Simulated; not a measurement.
# Where Cl_O puts its levels in the gap of SnO2 (P4_2/mnm)

Wanted: the transition levels of a substitutional impurity in SnO2 (P4_2/mnm), from a cell of 72 host atoms with 1 O taken out and 1 Cl put in.

Method: place-levels on r2SCAN runs: charge-transition levels and formation energies with image-charge correction and potential alignment at the atomic sites; PAW set soft_1.

**What experiment says.**

For SnO2, rutile (undoped SnO2, literature value), “Effect of Cu F Co-doping on the Properties of AgSnO2 Contact” (2019, pmc:6679235) quotes earlier work: band gap (band gap of intrinsic SnO2, quoted experimental value) 3.6 eV [Literature value cited in passing in the theory part; measurement method, temperature and …].

Report form: the programs' logs are mostly left out.

### 1. The structure

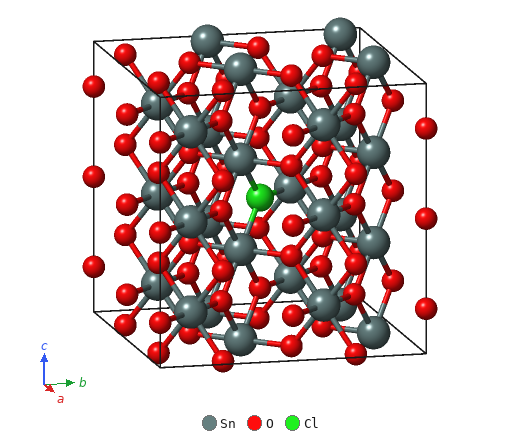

The cell as given, slightly off an axis (tin teal, oxygen red, chlorine green). Bonds to atoms that aren't drawn are left out. Some periodic images of atoms are drawn too.

The cell holds 72 atoms: 24 Sn, 47 O and 1 Cl. Its edges and angles: a = 9.516 Å, b = 9.516 Å, c = 9.602 Å, α = 90.0°, β = 90.0°, γ = 90.0°. It derives from SnO2 (space group P4_2/mnm). Nearest the centre at fractional (0.403, 0.597, 0.500): Cl28 at 0.00 Å, Sn25 at 2.06 Å, Sn62 at 2.07 Å, Sn68 at 2.07 Å, O45 at 2.61 Å, O65 at 2.92 Å, O71 at 2.92 Å, O30 at 2.92 Å.

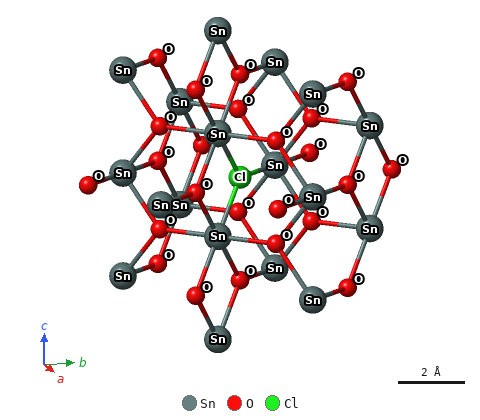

The atoms within 5 Å of the centre.

Structure file:

The host's dielectric constants go in as inputs: (4.60, 4.60, 4.91) for the electrons alone, (13.48, 13.48, 10.42) with the ions, from a response run on this crystal (DFPT, PBEsol) at that run's own cell.

The cell's shortest repeat is 9.5 Å.

### 2. The runs of each charge state

Levels follow from differences of total energies between charge states, each relaxed by itself.

Random displacements of about 0.05 Å break the site symmetry at the start, so that the relaxation can reach a distorted minimum if there is one. Forces are taken at one point at (¼, ¼, ¼). The cell holds 1 electron more than the neutral one, with a uniform background that keeps it neutral on the whole.

The sampling was tested on the host first: at the k-points planned (1x1x1 shifted 0.25 0.25 0.25) its energy lies 0.000 eV an atom from the dense-mesh value, under the bound of 0.02 eV set for this test; that bounds the host's error, not the defect's.

One state's input; the others differ in charge, spin, start and seed, and in occupations where the table says so.

The input, qm1.relax/input.yaml:

```yaml
crystal:
  lattice:
    - [4.75775154, 0.0, 0.0]
    - [0.0, 4.75775154, 0.0]
    - [0.0, 0.0, 3.20068146]
  atoms:
    - { symbol: Sn, position: [0.5, 0.5, 0.5] }
    - { symbol: Sn, position: [0.0, 0.0, 0.0] }
    - { symbol: O, position: [0.19405723, 0.80594277, 0.5] }
    - { symbol: O, position: [0.80594277, 0.19405723, 0.5] }
    - { symbol: O, position: [0.30594277, 0.30594277, 0.0] }
    - { symbol: O, position: [0.69405723, 0.69405723, 0.0] }
  supercell: [2, 2, 3]
  defects: [{ substitution: { at: 27, symbol: Cl } }]
total_charge: -1
basis:
  ecutwfc: 500
  xc_grid: 2
hamiltonian:
  xc: r2scan
  pseudopotentials: { kind: paw, paw: { folder: soft_1 } }
kpoints:
  mp_grid: { grid: [1, 1, 1], shift: [0.25, 0.25, 0.25] }
scf:
  occupations: { method: fixed }
  max_iter: 100
output:
  forces: true
  charged_corrections: { epsilon: [4.6, 4.6, 4.91], static_epsilon: [13.48, 13.48, 10.42] }
relax:
  f_tol: 0.02
  max_steps: 80
  random_displacement: { amplitude: 0.05, seed: 1007 }
checkpoint:
  write: "../qm1.relax.run"
  compress: false
  write_wavefunctions: true
  write_every: 100000
```

Command:

```console
$ dft run input.yaml --threads 4 --pin off --max-ram 15073MiB --backend cpu --events-out ev --progress --plain --runs-dir out
```

The relaxed structure is kept and the sampling changed to a 2×2×2 shifted mesh.

The run of this state that the levels use, under r2SCAN:

The input, qm1.point/input.yaml:

```yaml
crystal:
  checkpoint: "../qm1.relax.run"
  host: checkpoint
total_charge: -1
basis:
  ecutwfc: 500
  xc_grid: 2
hamiltonian:
  xc: r2scan
  pseudopotentials: { kind: paw, paw: { folder: soft_1 } }
kpoints:
  mp_grid: { grid: [2, 2, 2], shift: [0.5, 0.5, 0.5] }
scf:
  occupations: { method: fermi_dirac, width: 0.01 }
  max_iter: 100
output:
  forces: true
  eigenvalues: true
  charged_corrections:
    epsilon: [4.6, 4.6, 4.91]
    static_epsilon: [13.48, 13.48, 10.42]
    defect_position: [0.402971, 0.597029, 0.5]
  eigenstates: { localisation: true }
  populations: true
  band_densities: [{ bands: [v1, v1] }, { bands: [c1, c1] }]
  write_density: true
  write_potential: true
  volumetric_format: npy
checkpoint:
  read: "../qm1.relax.run"
  write: "../qm1.point.run"
  compress: false
  write_wavefunctions: false
  write_every: 100000
```

Relaxations under r2SCAN at one point at (¼, ¼, ¼); times on 4 threads of Intel Xeon Platinum 8259CL at 2.50GHz (Skylake/Cascade Lake), shared host:

```tsv
charge	moment (μB)	occupations	outcome	steps	largest displacement against the far atoms (Å)	time
−1	0	fixed	converged	6	0.37	3.7 min
0	1	fixed	converged	6	0.37	7.9 min
+1	0	fixed	converged	6	0.36	3.4 min
```

Single points under r2SCAN at a 2×2×2 shifted mesh; times on 4 threads of Intel Xeon Platinum 8259CL at 2.50GHz (Skylake/Cascade Lake), shared host:

```tsv
charge	moment (μB)	occupations	outcome	time
−1	0	fermi-dirac	converged	4.2 min
0	1	fermi-dirac	converged	7.7 min
+1	0	fermi-dirac	converged	2.8 min
```

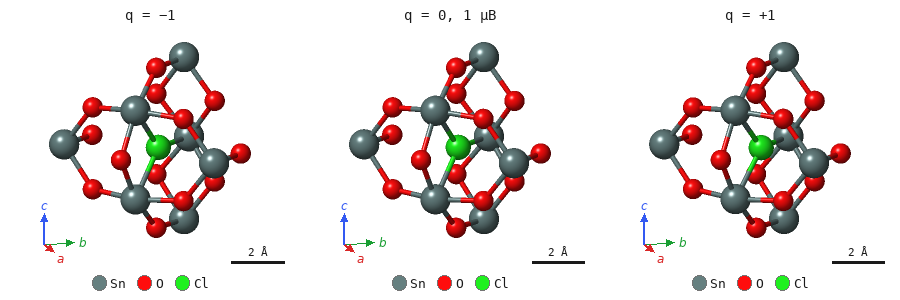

The structures near the centre after relaxation with r2SCAN, by charge.

Distances (Å) from Cl28 to the nearest atoms after relaxation with r2SCAN:

```tsv
charge	moment (μB)	1.	2.	3.	4.	5.	6.
−1	0	Sn 2.35	Sn 2.41	Sn 2.41	O 2.74	O 2.91	O 2.91
0	1	Sn 2.35	Sn 2.40	Sn 2.40	O 2.73	O 2.91	O 2.91
+1	0	Sn 2.35	Sn 2.40	Sn 2.40	O 2.73	O 2.86	O 2.87
```

### 3. place-levels, r2SCAN

A charged cell interacts with its images and the background, and its potential has another zero than the host's. place-levels removes the first by a point-charge model, screened by the static dielectric constant since the ions have relaxed around the charge, and the second by comparing potentials at atoms far from the defect.

The host is a run of the defect-free crystal in the same cutoffs, grids and k-points, so that basis and sampling errors cancel in part in the differences. The host is run in a cell of 6 atoms on a matching mesh. Its band edges are searched through the zone by a band path, so the gap is smaller than, or equal to, that on the mesh. Chemical potentials are energies per atom of O (O2 molecule) and Cl (Cl2 molecule), run with the same functional and cutoff.

The input, levels.point.yaml:

```yaml
host:
  run: host.point.run
states: [qm1.point.run, q0_M1.point.run, qp1.point.run]
geometry_from:
  qm1.point.run: qm1.relax.run
  q0_M1.point.run: q0_M1.relax.run
  qp1.point.run: qp1.relax.run
  host.point.run: host.relax.run
chemical_potentials:
  O:
    energy: -565.989614
    dataset: <sha256 of the dataset>
  Cl:
    energy: -1083.515636
    dataset: "<sha256 of the dataset>"
epsilon: [4.6, 4.6, 4.91]
static_epsilon: [13.48, 13.48, 10.42]
vertical:
  - { from: qm1.point.run, to: qm1.point_neutral.run }
  - { from: qp1.point.run, to: qp1.point_neutral.run }
```

Command:

```console
$ dft place-levels levels.point.yaml -- --threads 4 --pin off --max-ram 15073MiB
```

Run time: 0.59 s. Hardware: 4 threads of Intel Xeon Platinum 8259CL at 2.50GHz (Skylake/Cascade Lake), shared host.

Levels between the charges placed, in eV above the valence top:

```tsv
	gap (eV)	(+1/0)	(0/−1)
r2SCAN	1.80	1.81	1.80
```

Corrections by state:

```tsv
charge	moment (μB)	image terms and alignment (eV)	band filling (eV)	ε used	over the lowest of its charge, as the program ranks them, band filling apart (eV)
+1	0.0	0.326	-	principal values (10.42, 13.48, 13.48)	0.000
0	1.0	0.000	-0.866	-	0.000
−1	0.0	-0.145	-1.947	principal values (10.42, 13.48, 13.48)	0.000
```

The charged structures listed were also run neutral, and place-levels reads from each pair, by the potential or the spins, how wide the charge is by which they differ; that can be the carrier of either run.

```tsv
charge	rms radius (Å)	spread where it is widest against the cell (Å)	wide from (Å)	reading
+1	6.9	4.05	1.65	wide
−1	6.9	4.03	1.65	wide
```

The neutral runs of these pairs need not share the spin of the lowest neutral state, and very wide values only mean spread over the cell.

From the program's caveats on the states, each cut to its opening words:

- charge +1: it parts from the run at its places by a charge that spreads by about 4.1 Å along one vector (1.6 Å or more is wide), by its potential at epsilon [4.6, 4.6, [...]
- charge +1: its displacements don't fall off away from the defect: farther atoms stand 0.062 Å off the host's places
- charge 0 (1 μB): a band-filling correction moves a carrier to the host's band edge, which changes its energy by -0.866 eV
- charge 0 (1 μB): its displacements don't fall off away from the defect: farther atoms stand 0.064 Å off the host's places
- charge 0 (1 μB): flagged: stability check not made
- charge −1: it parts from the run at its places by a charge that spreads by about 4 Å along one vector (1.6 Å or more is wide), by its potential at epsilon [4.6, 4.6, [...]
- charge −1: a band-filling correction moves a carrier to the host's band edge, which changes its energy by -1.947 eV
- charge −1: its displacements don't fall off away from the defect: farther atoms stand 0.065 Å off the host's places

The host's formation energy from the elements is -1.867 eV per atom; it sets how far the chemical potentials can move.

Limit set by the element alone; other compounds of these elements are not counted. Chemical potentials from the elements' reference states: O 0.00 eV, Sn -5.60 eV, Cl 0.00 eV. Formation energy by charge state (O-rich; gap 1.80 eV):

```tsv
charge	at valence top (eV)	at conduction bottom (eV)	correction included (eV)
+1	1.86	3.65	0.33
0	3.67	3.67	-0.87
−1	5.46	3.67	-2.09
```

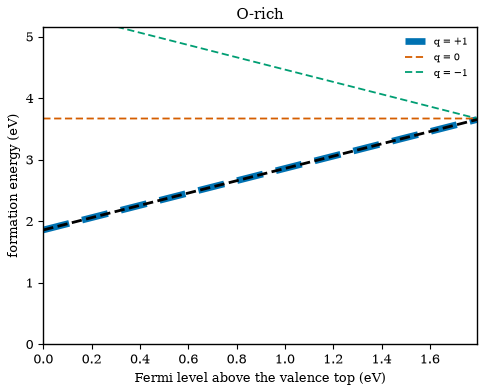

Formation energy against Fermi level; the thick line follows the lowest charge state.

Limit set by the element alone; other compounds of these elements are not counted. Chemical potentials from the elements' reference states: Sn 0.00 eV, O -2.80 eV, Cl 0.00 eV. Formation energies (Sn-rich), with the Fermi level at the valence top and at the conduction bottom (gap 1.80 eV):

```tsv
charge	at valence top (eV)	at conduction bottom (eV)	correction included (eV)
+1	-0.94	0.85	0.33
0	0.87	0.87	-0.87
−1	2.66	0.87	-2.09
```

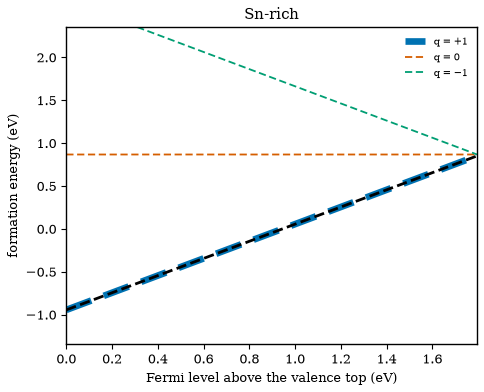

Formation energy against Fermi level; the thick line follows the lowest charge state.

### 4. Effect of the sampling

The relaxations' own energies give the levels at their sampling, for comparison.

The input, levels.relax_mesh.yaml:

```yaml
host:
  run: host.relax.run
states: [qm1.relax.run, q0_M1.relax.run, qp1.relax.run]
chemical_potentials:
  O:
    energy: -565.989614
    dataset: <sha256 of the dataset>
  Cl:
    energy: -1083.515636
    dataset: "<sha256 of the dataset>"
```

Command:

```console
$ dft place-levels levels.relax_mesh.yaml -- --threads 4 --pin off --max-ram 15073MiB
```

Elapsed: 0.21 s, on 4 threads.

Levels between neighbouring charges, in eV above the valence top:

```tsv
	gap (eV)	(+1/0)	(0/−1)
one point at (¼, ¼, ¼)	1.80	1.81	1.80
a 2×2×2 shifted mesh	1.80	1.81	1.80
```

Going from one point at (¼, ¼, ¼) to a 2×2×2 shifted mesh moves formation energies against the elements by up to 0.00 eV; band-filling terms, which differ between samplings, are in these energies.

### 5. Results

```yaml
gap_of_the_host: 1.80 eV (r2SCAN)
level_plus_1_over_0: 1.81 eV above the valence top, past the conduction bottom, not a change between lowest states (2.68 eV above the valence top without the band-filling term)
level_0_minus_1: 1.80 eV above the valence top, at the conduction bottom, not a change between lowest states (2.88 eV above the valence top without the band-filling term)
lowest_of_the_charges_placed_just_above_the_valence_top_0p02_ev: +1
lowest_of_the_charges_placed_just_below_the_conduction_bottom_0p02_ev: +1
lowest_formation_energy_at_mid_gap_of_the_charges_run_o_rich: 2.76 eV
lowest_formation_energy_at_mid_gap_of_the_charges_run_sn_rich: -0.05 eV
```

What this shows: Of the charges placed (−1, 0 and +1), +1 is the lowest from 0.02 eV above the valence top to 0.02 eV below the conduction bottom, a gap of 1.80 eV. Charges above +1 were not placed, so these runs say nothing of levels that involve them. States placed: +1 at 0 μB; 0 at 1 μB; −1 at 0 μB. Other spin states or structures, where not listed, weren't placed. The program finds carriers beyond a band edge of the host and adds a band-filling term at charge −1 (-1.95 eV) and 0 (-0.87 eV); steps to such a charge show no bound level, and a defect level inside a band would be read the same way. Cl is taken at its element; compounds, which aren't counted here, bound the chemical potentials and would shift these formation energies. Going from one point at (¼, ¼, ¼) to a 2×2×2 shifted mesh moves formation energies against the elements by up to 0.00 eV; band-filling terms, which differ between samplings, are in these energies. What this leaves open: r2SCAN makes the gap too small and tends to spread out bound carriers; where a gas molecule sets a chemical potential or the host's formation energy, its binding is uncorrected; spin–orbit coupling, which can matter with heavy atoms, is left out.

Comparison with the measured values:

| quantity | measured | r2SCAN |
| --- | --- | --- |
| band gap (least gap of the host) (eV) | 3.6 | 1.80 (-1.80 eV) |

Measured values from pmc:6679235 (2019).

Verdict: The band gap is off by -1.80 eV. Local and semilocal functionals usually give gaps below the measured ones. Spin-orbit coupling, left out here, can change the gap with such heavy elements. Zero-point and thermal motion shift the measured gap.

[Logs are printed without paths, hosts, clocks, repeated set-up lines and the standing remarks that a program may print on its own settings, such as how far it seeks lower states.]

[Hosts, paths, dates, database ids (printed as entryN), source tags and the programs' standing remarks are cut or masked in the printed files.]

[Where a table of states has a column of steps, it counts the stored structures, which are thinned; the runs took as many ionic steps or more.]

[A defect's name tells the site on which it was built; relaxed atoms can leave that site.]

[For some hosts the program warned that the k-mesh of the response run may be too coarse for force constants and the static dielectric constant; such warnings are not shown here.]
